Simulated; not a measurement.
**A series of single points on CoCN**

System: CoCN (R3m, 3 atoms in the cell).
Method: Kohn-Sham DFT of a periodic cell, LDA, built-in PAW, spin-polarised.

The 5 runs differ only in the geometry, by an even scaling of the cell at fixed fractional positions. The structure derives from a Materials Project entry.

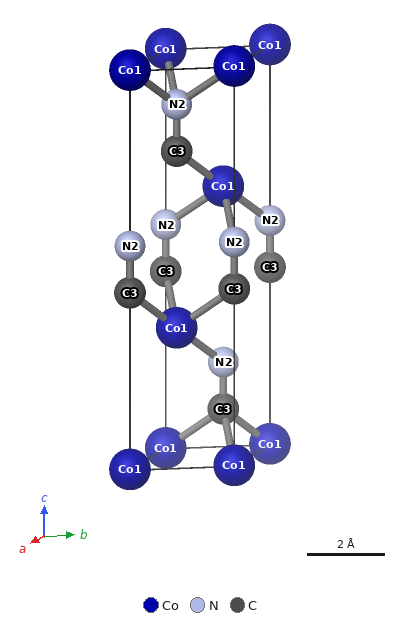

Figure 1. The structure of run 3 (ball-and-stick view of the cell 3 times as large as that of the calculation, set on its symmetry axes, seen slightly off an axis; atoms are numbered from 1 in the order of the input).

**Input of run 3**
```yaml
crystal:
  lattice:
    - [1.3925786295, 0.8040056466, 3.5828287634]
    - [-1.3925786295, 0.8040056466, 3.5828287634]
    - [0.0, -1.6080112932, 3.5828287634]
  atoms:
    - { symbol: Co, position: [0.002505, 0.002505, 0.002505], spin: 2.0 }
    - { symbol: "N", position: [0.561834, 0.561834, 0.561834] }
    - { symbol: C, position: [0.44487767, 0.44487767, 0.44487767] }
hamiltonian:
  xc: lda
  pseudopotentials: { kind: paw }
magnetization:
  spin_polarized: true
kpoints:
  mp_grid: { grid: [11, 11, 11] }
scf:
  occupations: { method: fermi_dirac, width: 0.05 }
output:
  forces: true
  stress: true
  eigenvalues: true
```

Command:
```bash
dft run input.yaml --threads 2 --pin off --max-ram 5632MiB --backend cpu --events-out ev --progress --plain --runs-dir out
```

Lattice vectors (Å) and fractional positions of run 3:
```
   1.392579    0.804006    3.582829
  -1.392579    0.804006    3.582829
   0.000000   -1.608011    3.582829
Co  0.002505  0.002505  0.002505
N   0.561834  0.561834  0.561834
C   0.444878  0.444878  0.444878
```

Run 4 differs from it as follows:
```diff
-    - [1.3925786295, 0.8040056466, 3.5828287634]
-    - [-1.3925786295, 0.8040056466, 3.5828287634]
-    - [0.0, -1.6080112932, 3.5828287634]
+    - [1.40198823, 0.809438282, 3.6070378002]
+    - [-1.40198823, 0.809438282, 3.6070378002]
+    - [0.0, -1.618876564, 3.6070378002]
```

**Results, with one run withheld**

| run | volume per atom (Å³) | free energy per atom, from the lowest run given (meV) | pressure (GPa) |
| --- | --- | --- | --- |
| 1 | 7.695 | 0.00 | 0.84 |
| 2 | 7.859 | 2.71 | −5.97 |
| 3 | 8.023 | 11.96 | −12.07 |
| 4 | 8.187 | ? | ? |
| 5 | 8.350 | 47.59 | −22.38 |

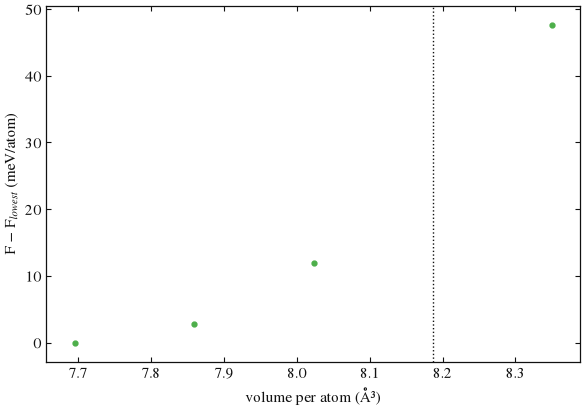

Figure 2. Free energy per atom of the runs given; the dotted line marks run 4.

Estimate the energy of run 4 from the others.

A quadratic polynomial in V^(−2/3) (the Birch–Murnaghan form), fitted to the 4 runs given, misses them by at most 0.02 meV per atom. With x = V^(−2/3) − 0.25051 Å⁻², it reads F = 8.6526 − 3089.4 x + 2.7439e+05 x² (meV per atom). At run 4 it gives 27.18 meV per atom, and the run itself gives 27.13. The slope of the fit gives a pressure −dF/dV of −17.56 GPa there, and the run prints −17.51 GPa. The fit has its minimum at 7.714 Å³ per atom, where V d²F/dV² gives 332 GPa. Cell shape and fractional positions are held, so this is the stiffness under even scaling; the relaxed bulk modulus wasn't computed.

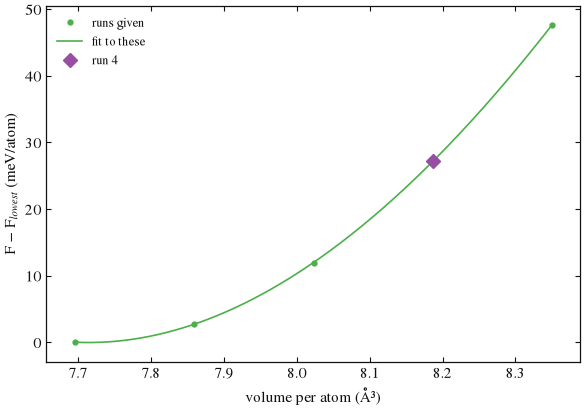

Figure 3. The fit and the withheld run.

**Output, shortened to warnings, some set-up lines, iterations and results (run 4)**
```
WARN: the starting moments were not kept: the SCF closed with an absolute magnetisation of 1.8e-6 μB, where they sum to 2 μB in size (1 site). That is at most 0.1 of that sum. Measured as dr2_m measures the in/out step, that magnetisation stands 1.5e-12 eV from none, at or under the dr2_threshold of 1.0e-7 eV: it is no larger than a step whose dr2_m would equal this threshold. The system may hold …
Basis set: ecut = 420 eV, 499 PW (Γ)
Symmetry: 6 space group operations
k-points: 146 of 1331 (time reversal used)
Initial density: superposition of atomic densities (chi_scale 0.1, normalization cell, long waves kept (reshape's long-wave potential 0.02 eV rms))
[...]
SCF iter   1: F=—  HF=-5678.237432 eV  |F-HF|=—  |Δ(HF+E_count)|=         —  Δρ=1.21e-1 (↑1.21e-1 ↓1.05e-1)  dr2=1.81e0  dr2_m=2.33e0  M=0.798 μB ∫|m|=0.827 μB  β_m=0.30  …
SCF iter   2: F=—  HF=-5678.284506 eV  |F-HF|=—  |Δ(HF+E_count)|=   4.71e-2  Δρ=1.35e-1 (↑1.14e-1 ↓1.35e-1)  dr2=1.18e0  dr2_m=3.22e0  M=0.309 μB ∫|m|=0.353 μB  β_m=0.65  …
SCF iter   3: F=—  HF=-5678.982443 eV  |F-HF|=—  |Δ(HF+E_count)|=   6.98e-1  Δρ=8.53e-2 (↑8.53e-2 ↓6.20e-2)  dr2=8.35e-1  dr2_m=1.07e0  M=0.126 μB ∫|m|=0.174 μB  β_m=0.82  …
SCF iter   4: F=—  HF=-5680.294798 eV  |F-HF|=—  |Δ(HF+E_count)|=    1.31e0  Δρ=1.39e-1 (↑8.36e-2 ↓1.39e-1)  dr2=1.08e1  dr2_m=3.08e-1  M=0.045 μB ∫|m|=0.064 μB  β_m=0.61  …
SCF iter   5: F=—  HF=-5678.918262 eV  |F-HF|=—  |Δ(HF+E_count)|=    1.38e0  Δρ=3.90e-2 (↑3.72e-2 ↓3.90e-2)  dr2=1.82e-2  dr2_m=3.23e-1  M=0.045 μB ∫|m|=0.076 μB  β_m=0.80  …
[... 6 lines ...]
SCF iter  12: F=—  HF=-5678.930835 eV  |F-HF|=—  |Δ(HF+E_count)|=   3.76e-8  Δρ=4.98e-6 (↑4.98e-6 ↓3.65e-6)  dr2=1.09e-8  dr2_m=1.44e-9  M=0.000 μB ∫|m|=0.000 μB  β_m=0.80  …
SCF iter  13: F=—  HF=-5678.930835 eV  |F-HF|=—  |Δ(HF+E_count)|=  7.20e-10  Δρ=1.71e-6 (↑1.69e-6 ↓1.71e-6)  dr2=1.33e-9  dr2_m=3.62e-10  M=0.000 μB ∫|m|=0.000 μB  β_m=0.90  …
SCF iter  14: F=—  HF=-5678.930835 eV  |F-HF|=—  |Δ(HF+E_count)|=  2.09e-10  Δρ=7.54e-7 (↑3.33e-7 ↓7.54e-7)  dr2=1.90e-10  dr2_m=3.55e-11  M=0.000 μB ∫|m|=0.000 μB  β_m=0.80  …
SCF iter  15: F=-5678.930835 eV  HF=-5678.930835 eV  |F-HF|=1.61e-10  |Δ(HF+E_count)|=  1.09e-11  Δρ=5.10e-7 (↑5.10e-7 ↓4.00e-7)  dr2=1.79e-10  dr2_m=3.72e-12  M=0.000 μB …
SCF 1 converged in 15 iterations: F = -5678.930835 eV  dr2 = 1.79e-10
WARN: the starting moments were not kept: the SCF closed with an absolute magnetisation of 1.8e-6 μB, where they sum to 2 μB in size (1 site). That is at most 0.1 of that sum. Measured as dr2_m measures the in/out step, that magnetisation stands 1.5e-12 eV from none, at or under the dr2_threshold …
SCF converged after 15 iterations
Magnetization: 0.0000 μB (13.0000 up, 13.0000 down)
Absolute magnetization: 0.0000 μB (∫|ρ↑−ρ↓|, with the PAW one-centre terms)
Spin contamination: 0.0000 ħ² per cell (⟨S²⟩ above its minimum at these occupations)
Per-site moments (μB) at R_I (Å): [(4.1457474342432823e-7, 0.8218873767770645), (3.9470344750076584e-7, 0.522059055312298), (-2.971661278434845e-7, 0.522059055312298)]
Free energy (F): -5678.930835 eV
Harris-Foulkes:  -5678.930835 eV  (|F-HF|=1.61e-10)
Internal energy: -5678.922249 eV  (E = F + TS)
E sigma→0 (E₀):  -5678.926542 eV
Entropy (-TS):   -0.008586 eV (-2.862 meV/atom)
Fermi energy:    13.365836 eV
--- Per-component energies (eV) ---
  E_band       = -294.747322
  E_kinetic    = 671.043949
  E_local      = -3716.707454  (includes V_loc(G=0)·N_el)
  E_nonlocal   = 535.131767
  E_hartree    = 1533.376445
  E_xc         = -263.064354
  E_vxc        = -337.679340  (∫ρ·V_xc dr)
  E_paw        = -1660.496559  (= ΣΔE_a)
[...]
```

The program warns: some starting moments were not kept.
